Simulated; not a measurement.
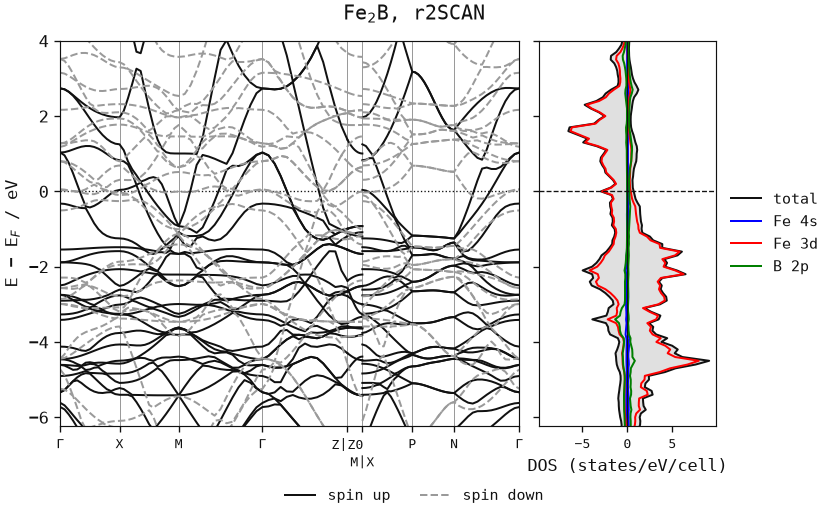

Band structure and density of states. Energies are counted from the Fermi level. The partial curves are projected on Löwdin-orthogonalised atomic shells. Spin-down states are drawn negative.

System: Fe₂B, space group I4/mcm, 6 atoms in the cell.

Computed with an electronic-structure code: DFT r2SCAN, scalar-relativistic, plane waves, PAW, spin-polarised, 12×12×12 k mesh, 500 eV cutoff, Gaussian smearing of 0.1 eV.

Is there a gap at the Fermi level?

A metal: bands cross the Fermi level along this path.

Which levels at N lie nearest to the Fermi level?

At N the nearest levels lie 1.25 eV below and 0.52 eV above the Fermi level.

What do the unequal spin channels mean for the moment?

The two spin channels differ: the cell has a net moment of 9.2 μB, with spin up in the majority.

The run may have settled in a state above the lowest, so this need not be the ground state.

Timing: the r2SCAN single point behind this (6 atoms in its input) took 3.4 min on 2 threads of Arm Neoverse V2, with a peak memory of 1.6 GiB. The host was shared with other jobs. The program was a development build.
